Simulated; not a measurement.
## LiF (Fm-3m): H_i (bond centre, by F), q = +1

Wanted: the geometry of H_i (bond centre, by F) at charge +1 in LiF (Fm-3m), and the states that it brings. We take a cell of 54 host atoms with 1 H put in.

Program: an electronic-structure code. Level of theory: plane-wave PAW DFT, PBEsol and HSE06; relaxation and single points of a defect supercell at fixed charge in a uniform background. Results are calculated unless marked as measured.

## 1. The starting structure

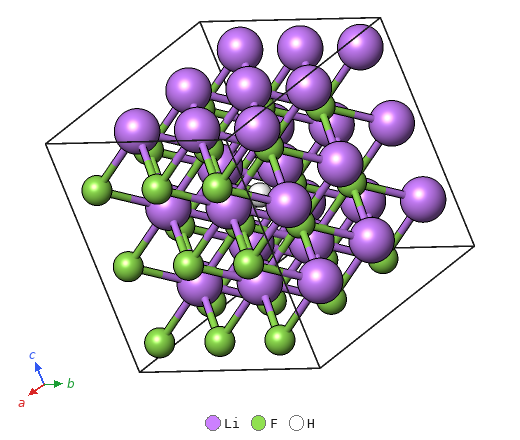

The starting structure, seen slightly off an axis (lithium purple, fluorine green, hydrogen white).

The cell holds 55 atoms: 27 Li, 27 F and 1 H. Its edges and angles: a = 8.499 Å, b = 8.499 Å, c = 8.499 Å, α = 60.0°, β = 60.0°, γ = 60.0°. It derives from LiF (space group Fm-3m). Nearest the centre at fractional (0.417, 0.583, 0.583): H55 at 0.00 Å, F28 at 1.00 Å, Li35 at 1.00 Å, Li29 at 2.24 Å, Li33 at 2.24 Å, Li47 at 2.24 Å, Li51 at 2.24 Å, F16 at 2.24 Å. The cell carries charge +1.

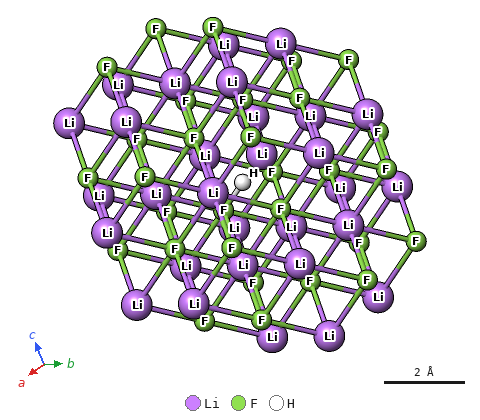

The atoms within 5 Å of the centre.

As a file:

```xyz
55
Lattice="0.0000 6.0099 6.0099 6.0099 0.0000 6.0099 6.0099 6.0099 0.0000" Properties=species:S:1:pos:R:3 pbc="T T T"
Li    0.0000    0.0000    0.0000
F     2.0033    2.0033    2.0033
Li    2.0033    2.0033    0.0000
F     4.0066    4.0066    2.0033
Li    4.0066    4.0066    0.0000
F     6.0099    6.0099    2.0033
Li    2.0033    0.0000    2.0033
F     4.0066    2.0033    4.0066
Li    4.0066    2.0033    2.0033
F     6.0099    4.0066    4.0066
Li    6.0099    4.0066    2.0033
F     8.0132    6.0099    4.0066
Li    4.0066    0.0000    4.0066
F     6.0099    2.0033    6.0099
Li    6.0099    2.0033    4.0066
F     8.0132    4.0066    6.0099
Li    8.0132    4.0066    4.0066
F    10.0165    6.0099    6.0099
Li    0.0000    2.0033    2.0033
F     2.0033    4.0066    4.0066
Li    2.0033    4.0066    2.0033
F     4.0066    6.0099    4.0066
Li    4.0066    6.0099    2.0033
F     6.0099    8.0132    4.0066
Li    2.0033    2.0033    4.0066
F     4.0066    4.0066    6.0099
Li    4.0066    4.0066    4.0066
F     6.0099    6.0099    6.0099
Li    6.0099    6.0099    4.0066
F     8.0132    8.0132    6.0099
Li    4.0066    2.0033    6.0099
F     6.0099    4.0066    8.0132
Li    6.0099    4.0066    6.0099
F     8.0132    6.0099    8.0132
Li    8.0132    6.0099    6.0099
F    10.0165    8.0132    8.0132
Li    0.0000    4.0066    4.0066
F     2.0033    6.0099    6.0099
Li    2.0033    6.0099    4.0066
F     4.0066    8.0132    6.0099
Li    4.0066    8.0132    4.0066
F     6.0099   10.0165    6.0099
Li    2.0033    4.0066    6.0099
F     4.0066    6.0099    8.0132
Li    4.0066    6.0099    6.0099
F     6.0099    8.0132    8.0132
Li    6.0099    8.0132    6.0099
F     8.0132   10.0165    8.0132
Li    4.0066    4.0066    8.0132
F     6.0099    6.0099   10.0165
Li    6.0099    6.0099    8.0132
F     8.0132    8.0132   10.0165
Li    8.0132    8.0132    8.0132
F    10.0165   10.0165   10.0165
H     7.0115    6.0099    6.0099
```

Known beforehand: the electronic dielectric constant, 2.09, and the static one, 9.46, from a response run on this crystal (DFPT, PBEsol) at that run's own cell.

The cell's shortest repeat is 8.5 Å.

## 2. Geometry, PBEsol

Each atom starts 0.05 Å or so off its site in a random direction: a symmetric start keeps its symmetry, and would miss off-centre moves and Jahn–Teller distortions. Forces are taken at one point at (¼, ¼, ¼). The cell holds 1 electron fewer than the neutral one, with a uniform background that keeps it neutral on the whole.

qp1.relax/input.yaml

```yaml
crystal:
  lattice:
    - [0.0, 2.00329385, 2.00329385]
    - [2.00329385, 0.0, 2.00329385]
    - [2.00329385, 2.00329385, 0.0]
  atoms:
    - { symbol: Li, position: [0.0, 0.0, 0.0] }
    - { symbol: F, position: [0.5, 0.5, 0.5] }
  supercell: [3, 3, 3]
  defects:
    - { interstitial: { symbol: H, position: [0.416667, 0.583333, 0.583333] } }
total_charge: 1
basis:
  ecutwfc: 420
  xc_grid: 2
hamiltonian:
  xc: pbesol
  pseudopotentials: { kind: paw, paw: { folder: soft_1 }, xc_functional: pbe }
kpoints:
  mp_grid: { grid: [1, 1, 1], shift: [0.25, 0.25, 0.25] }
scf:
  occupations: { method: fixed }
  max_iter: 100
output:
  forces: true
  charged_corrections:
    epsilon: 2.09
    static_epsilon: 9.46
    defect_position: [0.416667, 0.583333, 0.583333]
relax:
  f_tol: 0.02
  max_steps: 60
  random_displacement: { amplitude: 0.05, seed: 4067 }
checkpoint:
  write: "../qp1.relax.run"
  compress: false
  write_wavefunctions: true
  write_every: 100000
```

Command:

```sh
$ dft run input.yaml --threads 4 --pin off --max-ram 14131MiB --backend cpu --events-out ev --progress --plain --runs-dir out
```

Numbers of over 12 decimals in the logs are rounded to 6 here.

The log of the run:

```text
[... repeated set-up lines and file paths are left out, and long positions are rounded to six places ...]
Engine: dft, aarch64-unknown-linux-gnu
Pseudopotentials: kind: paw
Pseudopotential: Li, paw, valence charge 3, recommended cutoff 420 eV (normal), soft_1/Li.paw
Pseudopotential: F, paw, valence charge 7, recommended cutoff 420 eV (normal), soft_1/F.paw
Pseudopotential: H, paw, valence charge 1, recommended cutoff 420 eV (normal), soft_1/H.paw
Functional definition: PBEsol
  exchange = pbesol_x
  correlation = pbesol_c
Crystal: 55 atoms, lattice volume = 434.138 Å³
Basis set: ecut = 420 eV, 8441 PW (Γ), exchange–correlation on 120×120×120 points (8 copies of the dense FFT grid, shifted against one another)
Bands: 190, of which v1, the nominal top of the filled ones, is band 135 counted from 1 (134 counted from 0)
Symmetry: 1 space group operations
k-points: 1
Non-local potential: Li, projectors of the file, l = 0: 3, l = 1: 2, l = 2: 1
Non-local potential: F, projectors of the file, l = 0: 2, l = 1: 2, l = 2: 1
Non-local potential: H, projectors of the file, l = 0: 2, l = 1: 1
PAW form: soft (Blöchl's): semilocal exchange-correlation on the pseudo side does not see the compensation charge
PAW frozen core: F, regenerated for the run's functional, and the local potential with it (the file was generated under x = pbe(κ = 0.804, μ = 0.219515), c = pbe(β = 0.066725))
PAW one-centre angular grid: Li, 110 points (default); XC on 64 Gauss nodes
PAW one-centre angular grid: F, 110 points (default); XC on 64 Gauss nodes
PAW one-centre angular grid: H, 110 points (default); XC on 64 Gauss nodes
Initial density: superposition of atomic densities (chi_scale 0.1, normalization cell, long waves kept (reshape's long-wave potential 0.06 eV rms))
Initial wavefunctions: pseudopotential atomic-orbital guess
Functional: x = pbesol(κ = 0.804, μ = 0.123457), c = pbesol(β = 0.046)
SCF iter   1: F=—  HF=-27190.099537 eV  |F-HF|=—  |Δ(HF+E_count)|=         —  Δρ=6.37e-2  dr2=1.05e1  ethr=3.10e-3  ⟨swp⟩=4.0  Hψ=572  notcnv=0  defer=52
preconditioner: auto → Resta (q_TF=auto, 2.521 Å⁻¹)  ε∞=2.7  [insulator: Δε(μ)=7.723 eV  Ē_g=19.839 eV  n_scr=112 (ndim 8)  ℏωp=26.2 eV  f_vac=0.000  ε∞_Penn≈2.7]
SCF iter   2: F=—  HF=-27191.443366 eV  |F-HF|=—  |Δ(HF+E_count)|=    1.34e0  Δρ=3.56e-2  dr2=3.33e0  ethr=3.10e-3  ⟨swp⟩=3.0  Hψ=311  notcnv=0  defer=51
SCF iter   3: F=—  HF=-27192.204941 eV  |F-HF|=—  |Δ(HF+E_count)|=   7.62e-1  Δρ=1.68e-2  dr2=7.02e-1  ethr=1.23e-3  ⟨swp⟩=2.0  Hψ=309  notcnv=0  defer=53
SCF iter   4: F=—  HF=-27192.036734 eV  |F-HF|=—  |Δ(HF+E_count)|=   1.68e-1  Δρ=2.24e-3  dr2=1.25e-2  ethr=2.60e-4  ⟨swp⟩=3.0  Hψ=310  notcnv=0  defer=53
SCF iter   5: F=—  HF=-27192.048519 eV  |F-HF|=—  |Δ(HF+E_count)|=   1.18e-2  Δρ=8.50e-4  dr2=1.71e-3  ethr=4.61e-6  ⟨swp⟩=3.0  Hψ=310  notcnv=0  defer=53
SCF iter   6: F=—  HF=-27192.048568 eV  |F-HF|=—  |Δ(HF+E_count)|=   4.89e-5  Δρ=2.19e-4  dr2=1.17e-4  ethr=6.35e-7  ⟨swp⟩=2.0  Hψ=249  notcnv=0  defer=53
SCF iter   7: F=-27192.048594 eV  HF=-27192.048592 eV  |F-HF|=2.61e-6  |Δ(HF+E_count)|=   2.40e-5  Δρ=5.13e-5  dr2=8.57e-6  ethr=3.70e-9  ⟨swp⟩=2.0  Hψ=574  notcnv=0
SCF 1 converged in 7 iterations: F = -27192.048594 eV  dr2 = 8.57e-6
  greatest PAW one-centre occupation: 1.000 electrons in one spin orbital (limit 2), on the Li atom at site 14 (counted from 0), in its partial waves of l = 0
relax step   1: F+E_penalty+E_count = -27192.04859416 eV  Δ(F+E_penalty+E_count) = +0.000e0 eV  max|allowed force component| = 9.193e0 eV/Å  Δτ_max = 0.0000 Å  (7 SCF iters, dr2 threshold 1.00e-5 eV, accepted)
[... the SCF cycles and remarks between the steps are left out from here to the last step ...]
relax step   2: F+E_penalty+E_count = -27193.84610686 eV  Δ(F+E_penalty+E_count) = -1.798e0 eV  max|allowed force component| = 5.835e0 eV/Å  Δτ_max = 0.1566 Å  (5 SCF iters, dr2 threshold 1.00e-4 eV, accepted)
relax step   3: F+E_penalty+E_count = -27194.81041170 eV  Δ(F+E_penalty+E_count) = -9.643e-1 eV  max|allowed force component| = 5.301e0 eV/Å  Δτ_max = 0.2000 Å  (5 SCF iters, dr2 threshold 1.00e-4 eV, accepted)
relax step   4: F+E_penalty+E_count = -27195.39820082 eV  Δ(F+E_penalty+E_count) = -5.878e-1 eV  max|allowed force component| = 3.491e-1 eV/Å  Δτ_max = 0.1965 Å  (5 SCF iters, dr2 threshold 1.00e-4 eV, accepted)
relax step   5: F+E_penalty+E_count = -27195.53263372 eV  Δ(F+E_penalty+E_count) = -1.344e-1 eV  max|allowed force component| = 6.078e-1 eV/Å  Δτ_max = 0.2000 Å  (6 SCF iters, dr2 threshold 7.62e-6 eV, accepted)
relax step   6: F+E_penalty+E_count = -27195.70713656 eV  Δ(F+E_penalty+E_count) = -1.745e-1 eV  max|allowed force component| = 8.665e-1 eV/Å  Δτ_max = 0.1980 Å  (5 SCF iters, dr2 threshold 2.31e-5 eV, accepted)
relax step   7: F+E_penalty+E_count = -27195.96342839 eV  Δ(F+E_penalty+E_count) = -2.563e-1 eV  max|allowed force component| = 5.417e-1 eV/Å  Δτ_max = 0.2000 Å  (6 SCF iters, dr2 threshold 1.00e-4 eV, accepted)
relax step   8: F+E_penalty+E_count = -27196.11855138 eV  Δ(F+E_penalty+E_count) = -1.551e-1 eV  max|allowed force component| = 4.747e-1 eV/Å  Δτ_max = 0.1293 Å  (6 SCF iters, dr2 threshold 1.00e-4 eV, accepted)
relax step   9: F+E_penalty+E_count = -27196.18025012 eV  Δ(F+E_penalty+E_count) = -6.170e-2 eV  max|allowed force component| = 3.549e-2 eV/Å  Δτ_max = 0.1640 Å  (5 SCF iters, dr2 threshold 8.81e-5 eV, accepted)
relax step  10: F+E_penalty+E_count = -27196.18025442 eV  Δ(F+E_penalty+E_count) = -4.302e-6 eV  max|allowed force component| = 3.575e-2 eV/Å  Δτ_max = 0.0000 Å  (4 SCF iters, accepted)
SCF iter   1: F=—  HF=-27196.180330 eV  |F-HF|=—  |Δ(HF+E_count)|=         —  Δρ=2.62e-3  dr2=4.78e-3  ethr=1.76e-5  ⟨swp⟩=5.0  Hψ=357  notcnv=0  defer=53
SCF iter   2: F=—  HF=-27196.180783 eV  |F-HF|=—  |Δ(HF+E_count)|=   4.53e-4  Δρ=1.26e-3  dr2=1.17e-3  ethr=1.77e-6  ⟨swp⟩=2.0  Hψ=308  notcnv=0  defer=53
SCF iter   3: F=—  HF=-27196.181208 eV  |F-HF|=—  |Δ(HF+E_count)|=   4.24e-4  Δρ=3.06e-4  dr2=2.07e-4  ethr=4.35e-7  ⟨swp⟩=2.0  Hψ=240  notcnv=0  defer=48
SCF iter   4: F=—  HF=-27196.181187 eV  |F-HF|=—  |Δ(HF+E_count)|=   2.06e-5  Δρ=6.71e-5  dr2=9.64e-6  ethr=7.67e-8  ⟨swp⟩=3.0  Hψ=240  notcnv=0  defer=46
SCF iter   5: F=—  HF=-27196.181561 eV  |F-HF|=—  |Δ(HF+E_count)|=   3.74e-4  Δρ=1.44e-5  dr2=5.64e-7  ethr=3.57e-9  ⟨swp⟩=2.0  Hψ=278  notcnv=0  defer=46
SCF iter   6: F=—  HF=-27196.181561 eV  |F-HF|=—  |Δ(HF+E_count)|=   1.79e-7  Δρ=9.32e-6  dr2=2.02e-7  ethr=3.70e-11  ⟨swp⟩=4.0  Hψ=545  notcnv=0
SCF iter   7: F=-27196.181561 eV  HF=-27196.181561 eV  |F-HF|=3.20e-10  |Δ(HF+E_count)|=   3.50e-8  Δρ=1.22e-6  dr2=3.79e-9  ethr=3.70e-11  ⟨swp⟩=4.0  Hψ=530  notcnv=0
SCF 11 converged in 7 iterations: F = -27196.181561 eV  dr2 = 3.79e-9
relax step  11: F+E_penalty+E_count = -27196.18156129 eV  Δ(F+E_penalty+E_count) = -1.307e-3 eV  max|allowed force component| = 9.429e-3 eV/Å  Δτ_max = 0.0324 Å  (7 SCF iters, accepted)
NSCF: frozen V_eff on 1 k-points
the band table was solved once a step of the walk had ended and its energy, with any forces and stress, was formed, with the checks that follow a solve (914 applications of the Hamiltonian). They found nothing against the state; [...]
SCF converged after 7 iterations
Free energy (F): -27196.181561 eV
Harris-Foulkes:  -27196.181561 eV  (|F-HF|=3.20e-10)
Internal energy: -27196.181561 eV  (E = F + TS)
E sigma→0 (E₀):  -27196.181561 eV
Fermi energy:    1.061714 eV
--- Per-component energies (eV) ---
  E_band       = -3147.114937
  E_kinetic    = 5830.008564
  E_local      = -17553.731898  (includes V_loc(G=0)·N_el)
  E_nonlocal   = 1840.000937
  E_hartree    = 6073.297770
  E_xc         = -2319.541236
  E_vxc        = -2996.535650  (∫ρ·V_xc dr)
  E_paw        = -5964.643089  (= ΣΔE_a)
  E_vpaw       = -2413.477197  (= ΣTr[D̂ρ^β])
  E_aug_tail   = 0.025831  (compensation charges beyond the density's cutoff)
  E_ewald      = -15102.744393
  E_core_change = 1.145952  (= ΣΔE_core)
  E_smearing   = -0.000000  (= −TS)
  E_closure    = 0.000000  (closes the sum)
  E_deformation_potential = 15.853672  (in the stress; not in F)
  Σ components = -27196.181561   (vs F -27196.181561, Δ=0.00e0)
--- Forces (eV/Å), atoms counted from 1 ---
  atom   1  Li     0.00001374    -0.00005646    -0.00017083
  atom   2  F      0.00020913     0.00020677    -0.00018371
  [... 9 atoms left out ...]
  atom  12  F      0.00130652    -0.00049930    -0.00150079
  [... 3 atoms left out ...]
  atom  16  F      0.00071616    -0.00225181    -0.00016908
  [... 11 atoms left out ...]
  atom  28  F     -0.00021354    -0.00028811    -0.00213546
  atom  29  Li     0.00050797     0.00043734     0.00219732
  [... 3 atoms left out ...]
  atom  33  Li    -0.00033122     0.00008133     0.00001696
  atom  34  F      0.00069089    -0.00012703     0.00165828
  atom  35  Li    -0.00942949     0.00794833    -0.00044858
  [... 11 atoms left out ...]
  atom  47  Li     0.00784616    -0.00890854    -0.00028324
  [... 3 atoms left out ...]
  atom  51  Li     0.00071591     0.00047213    -0.00077787
  [... 3 atoms left out ...]
  atom  55  H      0.00221644     0.00217040     0.00138378
  max |Σ_I F_I| component: 2.37e-5 eV/Å
--- Charged-cell corrections in eV (Makov–Payne, q = +1.000 e, ε = 9.460) ---
  F (periodic)     = -27196.181561  (uncorrected; the corrections below are reported, never added to it)
  E_corr1          = +0.290309  (monopole, q²α_M/2εL)
  F Makov-Payne    = -27195.891252  (F + E_corr1; no measured alignment; for a localised charge, not one spread in a band: unchecked)
  no potential alignment in this run, which stands beside a crystal: run the host's input off dft write-host-input, and read the two finished runs by dft place-levels (neither reads a slab, a wire or a sheet, whose cell leaves a vacuum)
--- Band table (eV) ---
  k-point 0: bands = ["-39.4000", "-39.3947", "-39.1555", "-39.1474", [... 182 left out ...] "18.3342", "18.4449", "18.5087", "18.8966"]
--- Relaxed structure (11 steps of the walk, 11 accepted, 0 SCFs on fresh bases) ---
  F+E_penalty+E_count = -27196.18156129 eV   max|allowed force component| = 9.429e-3 eV/Å
  atoms:
    - { symbol: Li, position: [-0.001208, 0.001258, 8.426107654166013e-5] }
    - { symbol: F, position: [0.166649, 0.169113, 0.162203] }
    [... 9 atoms left out ...]
    - { symbol: F, position: [0.163488, 0.506326, 0.829678] }
    [... 3 atoms left out ...]
    - { symbol: F, position: [0.160704, 0.839404, 0.494496] }
    [... 11 atoms left out ...]
    - { symbol: F, position: [0.498999, 0.501439, 0.528736] }
    - { symbol: Li, position: [0.325842, 0.328308, 0.671408] }
    [... 3 atoms left out ...]
    - { symbol: Li, position: [0.322479, 0.677542, 0.324438] }
    - { symbol: F, position: [0.493717, 0.836603, 0.499593] }
    - { symbol: Li, position: [0.286917, 0.713224, 0.664926] }
    [... 11 atoms left out ...]
    - { symbol: Li, position: [0.710739, 0.289390, 0.664918] }
    [... 3 atoms left out ...]
    - { symbol: Li, position: [0.671679, 0.674125, 0.325726] }
    [... 3 atoms left out ...]
    - { symbol: H, position: [0.498752, 0.501223, 0.663818] }
```

Wall time 30 s (4 threads of Arm Neoverse V2, shared host); peak memory 0.79 GiB; 1.8 min of CPU time.

Step by step:

| step | energy less that of the first step (eV) | largest force component (eV/Å) |
| --- | --- | --- |
| 1 | 0.0000 | 9.1929 |
| 2 | -1.7975 | 5.8354 |
| 3 | -2.7618 | 5.3007 |
| 4 | -3.3496 | 0.3491 |
| 5 | -3.4840 | 0.6078 |
| 6 | -3.6585 | 0.8665 |
| 7 | -3.9148 | 0.5417 |
| 8 | -4.0700 | 0.4747 |
| 9 | -4.1317 | 0.0355 |
| 10 | -4.1317 | 0.0357 |
| 11 | -4.1330 | 0.0094 |

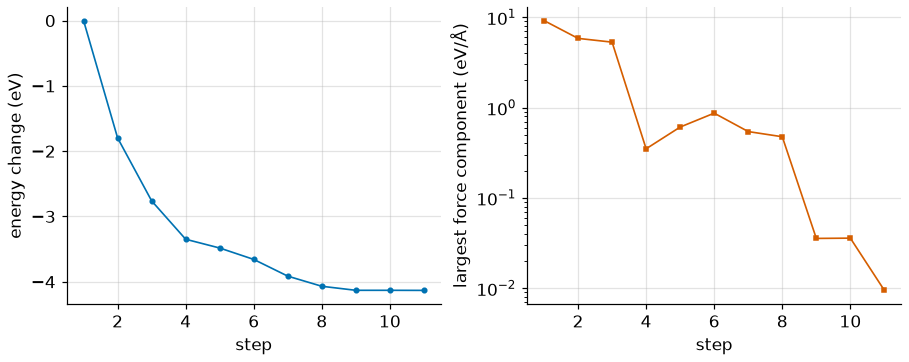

Energy and largest force along the relaxation.

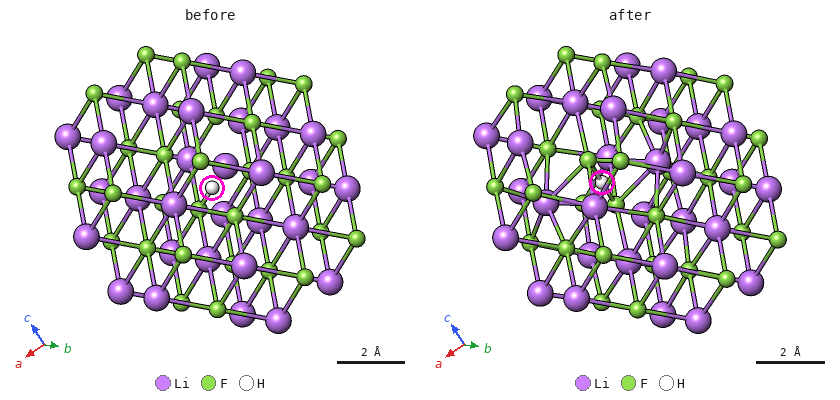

Before and after: the atoms that start within 5 Å of the centre. H55, which moves most, is ringed if it is among them.

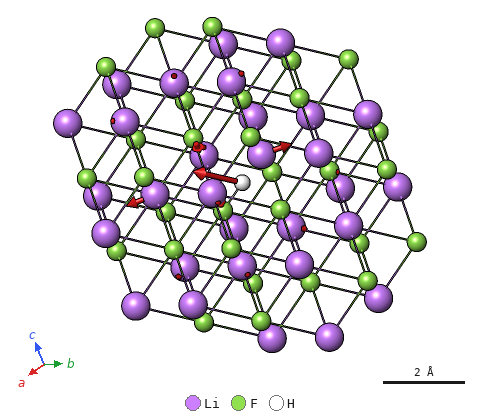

Displacements in the relaxation from the typed sites near the centre, exaggerated, the mean shift taken out; the longest in the cell stands for 0.98 Å.

The atoms that moved most (Å, from the sites as typed, ahead of the random displacement, the mean shift of all atoms taken out):

| atom | dx | dy | dz | length |
| --- | --- | --- | --- | --- |
| H55 | -0.006 | 0.978 | -0.001 | 0.978 |
| Li35 | 0.274 | -0.289 | 0.000 | 0.398 |
| Li47 | -0.270 | 0.255 | 0.000 | 0.372 |
| F30 | -0.195 | -0.214 | -0.002 | 0.289 |
| F28 | 0.186 | 0.167 | 0.002 | 0.250 |
| Li33 | 0.016 | -0.118 | 0.000 | 0.119 |
| Li31 | 0.103 | -0.033 | 0.000 | 0.108 |
| Li45 | -0.100 | -0.002 | 0.000 | 0.100 |

The largest force component ends at 0.0094 eV/Å, within the tolerance of 0.02 eV/Å. The energy fell by 4.13 eV, counted from the randomly displaced start.

Neighbours of H55 at the end:

| atom | distance (Å) |
| --- | --- |
| F28 | 1.146 |
| F30 | 1.148 |
| Li47 | 1.801 |
| Li35 | 1.801 |
| F12 | 2.455 |
| F24 | 2.456 |
| F34 | 2.456 |
| F46 | 2.457 |
| Li51 | 2.508 |
| Li29 | 2.509 |
| Li25 | 2.514 |
| Li53 | 2.516 |

Among the atoms that came to bonding distance: F30–H55 1.15 Å (from 2.24).

(Continued in part 2 of 2.)

[Logs are printed without paths, hosts, clocks, repeated set-up lines and the standing remarks that a program may print on its own settings, such as how far it seeks lower states.]

[Hosts, paths, dates, database ids (printed as entryN), source tags and the programs' standing remarks are cut or masked in the printed files.]

[A defect's name tells the site on which it was built; relaxed atoms can leave that site.]

[For some hosts the program warned that the k-mesh of the response run may be too coarse for force constants and the static dielectric constant; such warnings are not shown here.]
